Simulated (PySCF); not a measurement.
**CHO+ (SMILES C#[O+]): levels of theory compared**

We compute a comparison of 4 runs (B3LYP/ANO-RCC-MB, B3LYP/ANO-RCC-VDZ, B3LYP/ANO-RCC-VDZP, B3LYP/ANO-RCC-VTZP) of CHO+. Input form: a Python script.

The calculation is run with PySCF 2.14.0.

## Step 1: The system as given

CHO+ has 3 atoms, charge +1, and is taken as a singlet. SMILES: `C#[O+]`. Geometry: relaxed at GFN2-xTB.

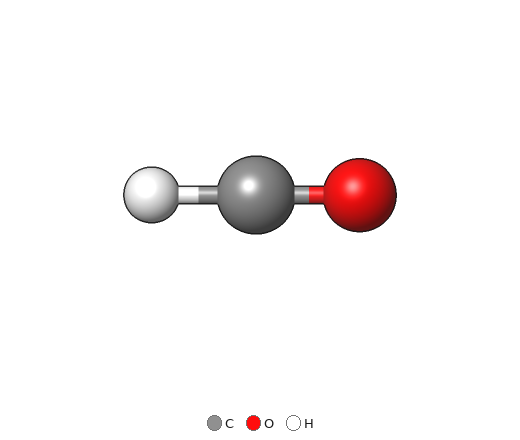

The structure, seen from a chosen angle (carbon grey, oxygen red, hydrogen white).

## Step 2: The response to a field at B3LYP/ANO-RCC-MB (sfX2C) (run 1)

start.xyz

```xyz
3

C      0.000660     0.002380     0.000800
O      0.164200     1.060720     0.207090
H     -0.164860    -1.063100    -0.207890
```

calc.py

```python
import numpy
from pyscf import gto, dft
from pyscf.prop.polarizability import rks

molecule = gto.M(
    atom='start.xyz',
    charge=1,
    basis='ano-rcc-mb',
    max_memory=1860,
    spin=0,
    verbose=4,
)

myscf = dft.RKS(molecule, xc='b3lyp')
myscf = myscf.x2c()
myscf.grids.level = 4
myscf.conv_tol = 1e-10
myscf.kernel()
if not myscf.converged:
    myscf = myscf.newton().run(myscf.mo_coeff, myscf.mo_occ)

etot = myscf.e_tot
print('E = %.10f Eh' % etot)
pol = rks.Polarizability(myscf)
alpha = pol.polarizability()
print('isotropic polarizability %.4f bohr^3' % (numpy.trace(alpha) / 3))
alpha_w = pol.polarizability_with_freq(freq=0.0774)
```

Started as:

```sh
$ OMP_NUM_THREADS=1 python calc.py
```

Standard output:

```text
PySCF version 2.14.0

[INPUT] num. atoms = 3
[INPUT] num. electrons = 14
[INPUT] charge = 1
[INPUT] spin (= nelec alpha-beta = 2S) = 0
[INPUT] symmetry False subgroup None
[INPUT] Mole.unit = angstrom
[INPUT] Symbol           X                Y                Z      unit          X                Y                Z       unit  Magmom
[INPUT]  1 C      0.000660000000   0.002380000000   0.000800000000 AA    0.001247219242   0.004497548176   0.001511780900 Bohr   0.0
[INPUT]  2 O      0.164200000000   1.060720000000   0.207090000000 AA    0.310293029654   2.004470294849   0.391343383136 Bohr   0.0
[INPUT]  3 H     -0.164860000000  -1.063100000000  -0.207890000000 AA   -0.311540248896  -2.008967843025  -0.392855164036 Bohr   0.0

nuclear repulsion = 28.1156751323038
number of shells = 5
number of NR pGTOs = 90
number of NR cGTOs = 11
basis = ano-rcc-mb
ecp = {}

******** <class 'pyscf.x2c.sfx2c1e.sfX2C1eRKS'> ********
method = sfX2C1eRKS
initial guess = minao
damping factor = 0
level_shift factor = 0
DIIS = <class 'pyscf.scf.diis.CDIIS'>
diis_start_cycle = 1
diis_space = 8
diis_damp = 0
SCF conv_tol = 1e-10
SCF conv_tol_grad = None
SCF max_cycles = 50
direct_scf = True
direct_scf_tol = 1e-13
XC library pyscf.dft.libxc version 7.0.0
    S. Lehtola, C. Steigemann, M. J.T. Oliveira, and M. A.L. Marques.,  SoftwareX 7, 1–5 (2018)
XC functionals = b3lyp
    P. J. Stephens, F. J. Devlin, C. F. Chabalowski, and M. J. Frisch.,  J. Phys. Chem. 98, 11623 (1994)
radial grids:
    Treutler-Ahlrichs [JCP 102, 346 (1995); DOI:10.1063/1.469408] (M4) radial grids

becke partition: Becke, JCP 88, 2547 (1988); DOI:10.1063/1.454033
pruning grids: <function nwchem_prune>
grids dens level: 4
symmetrized grids: False
atomic radii adjust function: <function treutler_atomic_radii_adjust>
small_rho_cutoff = 0

******** <class 'pyscf.x2c.sfx2c1e.SpinFreeX2CHelper'> ********
approx = 1e
xuncontract = 1
Set gradient conv threshold to 1e-05
Initial guess from minao.
tot grids = 72576
init E= -114.297174075304
  HOMO = -0.519342216449408  LUMO = -0.0595694124417512  gap/eV = 12.51106
cycle= 1 E= -113.234891967904  delta_E= 1.06  |g|= 0.563  |ddm|= 2.44
  HOMO = -0.833815738695305  LUMO = -0.520744408246655  gap/eV = 8.51910
cycle= 2 E= -112.787292501689  delta_E= 0.448  |g|= 1.44  |ddm|= 1.94
  HOMO = -0.984102283837929  LUMO = -0.551589211874495  gap/eV = 11.76928
cycle= 3 E= -113.336390168397  delta_E= -0.549  |g|= 0.0235  |ddm|=  1.3
  HOMO = -0.967914918752523  LUMO = -0.53187475435094  gap/eV = 11.86526
cycle= 4 E= -113.336602264611  delta_E= -0.000212  |g|= 0.0103  |ddm|= 0.0569
  HOMO = -0.970101370136492  LUMO = -0.533097293540086  gap/eV = 11.89149
cycle= 5 E= -113.336630202403  delta_E= -2.79e-05  |g|= 0.000318  |ddm|= 0.00999
  HOMO = -0.96997358261576  LUMO = -0.533016525175407  gap/eV = 11.89021
cycle= 6 E= -113.336630229775  delta_E= -2.74e-08  |g|= 2.53e-05  |ddm|= 0.000327
  HOMO = -0.969967962156059  LUMO = -0.533013461281558  gap/eV = 11.89014
cycle= 7 E= -113.336630229949  delta_E= -1.74e-10  |g|= 7.43e-08  |ddm|= 2.59e-05
  HOMO = -0.969967963208533  LUMO = -0.533013469156944  gap/eV = 11.89014
cycle= 8 E= -113.336630229949  delta_E= 5.68e-14  |g|= 8.84e-09  |ddm|= 1.16e-07
  HOMO = -0.969967959313247  LUMO = -0.533013467498603  gap/eV = 11.89014
Extra cycle  E= -113.336630229949  delta_E= 5.68e-14  |g|= 1.8e-08  |ddm|= 2.63e-08
converged SCF energy = -113.336630229949
E = -113.3366302299 Eh
Isotropic polarizability 5.89694970703
Polarizability anisotropy 6.7923290829
isotropic polarizability 5.8969 bohr^3
```

It took 8.4 s on 1 thread of Arm Neoverse V1, shared host; peak memory 0.18 GiB.

## Step 3: The polarisability at B3LYP/ANO-RCC-VDZ (sfX2C) (run 2)

run.py

```python
import numpy
from pyscf import gto, dft
from pyscf.prop.polarizability import rks

molecule = gto.M(
    atom='''
C    0.000660   0.002380   0.000800
O    0.164200   1.060720   0.207090
H   -0.164860  -1.063100  -0.207890
''',
    basis='ano-rcc-vdz',
    charge=1,
    max_memory=1860,
    verbose=3,
)

mf = dft.RKS(molecule, xc='b3lyp')
mf = mf.sfx2c1e()
mf.grids.level = 4
mf.conv_tol = 1e-10
mf.kernel()
if not mf.converged:
    mf = mf.newton().run(mf.mo_coeff, mf.mo_occ)

etot = mf.e_tot
print(f'total energy: {etot:.8f} hartree')
pol = rks.Polarizability(mf)
alpha = pol.polarizability()
print('isotropic polarizability %.4f bohr^3' % (numpy.trace(alpha) / 3))
alpha_w = pol.polarizability_with_freq(freq=0.0774)
```

Started as:

```sh
$ OMP_NUM_THREADS=1 python run.py
```

Standard output:

```text
converged SCF energy = -113.593093799494
total energy: -113.59309380 hartree
isotropic polarizability 7.7622 bohr^3
```

It took 14 s on 1 thread of Arm Neoverse V1, shared host; peak memory 0.21 GiB.

Run 3 isn't shown in full; the table further down has it.

## Step 4: The polarisability at B3LYP/ANO-RCC-VTZP (sfX2C) (run 4)

calc.py

```python
import numpy
from pyscf import gto, dft
from pyscf.prop.polarizability import rks

mol = gto.M(
    atom='C 0.000660 0.002380 0.000800; O 0.164200 1.060720 0.207090; H -0.164860 -1.063100 -0.207890',
    basis='ano-rcc-vtzp',
    max_memory=1860,
    verbose=3,
    charge=1,
    spin=0,
)

myscf = dft.RKS(mol, xc='b3lyp')
myscf = myscf.x2c()
myscf.grids.level = 4
myscf.conv_tol = 1e-10
myscf.kernel()
if not myscf.converged:
    myscf = myscf.newton().run(myscf.mo_coeff, myscf.mo_occ)

e_final = myscf.e_tot
print(f'total energy: {e_final:.8f} hartree')
pol = rks.Polarizability(myscf)
alpha = pol.polarizability()
print('isotropic polarizability %.4f bohr^3' % (numpy.trace(alpha) / 3))
alpha_w = pol.polarizability_with_freq(freq=0.0774)
```

Started as:

```sh
$ OMP_NUM_THREADS=1 python calc.py
```

Standard output:

```text
converged SCF energy = -113.668367207351
total energy: -113.66836721 hartree
isotropic polarizability 9.4566 bohr^3
```

It took 1.9 min on 1 thread of Arm Neoverse V1, shared host; peak memory 0.4 GiB.

## Step 5: The series

| run | level | energy (Eh) | HOMO energy (eV) | LUMO energy (eV) | HOMO–LUMO gap (eV) | wall time |
| --- | --- | --- | --- | --- | --- | --- |
| 1 | B3LYP/ANO-RCC-MB (sfX2C) | -113.336630 | -26.39 | -14.50 | 11.89 | 8.4 s |
| 2 | B3LYP/ANO-RCC-VDZ (sfX2C) | -113.593094 | -23.20 | -10.65 | 12.55 | 14 s |
| 3 | B3LYP/ANO-RCC-VDZP (sfX2C) | -113.655630 | -22.72 | -10.35 | 12.37 | 25 s |
| 4 | B3LYP/ANO-RCC-VTZP (sfX2C) | -113.668367 | -22.69 | -10.35 | 12.33 | 1.9 min |

Convergence of the HOMO energy of singlet CHO+ with the basis set, against the last point:

```csv
basis set,from the last (eV),wall time
ANO-RCC-MB,-3.7087,8.4 s
ANO-RCC-VDZ,-0.5159,14 s
ANO-RCC-VDZP,-0.0311,25 s
ANO-RCC-VTZP,+0.0000,1.9 min
```

Convergence of the total energy of singlet CHO+ with the basis set, against the last point:

```csv
basis set,from the last (mEh),wall time
ANO-RCC-MB,+331.737,8.4 s
ANO-RCC-VDZ,+75.273,14 s
ANO-RCC-VDZP,+12.737,25 s
ANO-RCC-VTZP,+0.000,1.9 min
```

## Step 6: Results

| quantity | value |
| --- | --- |
| run 4: total energy | -113.66837 Eh |
| run 4: HOMO energy | -22.69 eV |
| run 4: LUMO energy | -10.35 eV |
| run 4: HOMO–LUMO gap | 12.33 eV |
| run 4: mean static polarisability | 9.5 bohr³ |
| run 4: mean polarisability at ω = 0.0774 Eh | 9.6 bohr³ |

What this shows: For the HOMO energy of singlet CHO+ to stay within 0.1 eV of the last point, ANO-RCC-VDZP is the first point of the series from which all later ones do (25 s against 1.9 min). The HOMO–LUMO gap runs from 11.89 eV (B3LYP/ANO-RCC-MB) to 12.55 eV (B3LYP/ANO-RCC-VDZ). In run 1 the basis is minimal, so the values are rough. All runs together took 2.7 min, the longest 1.9 min.
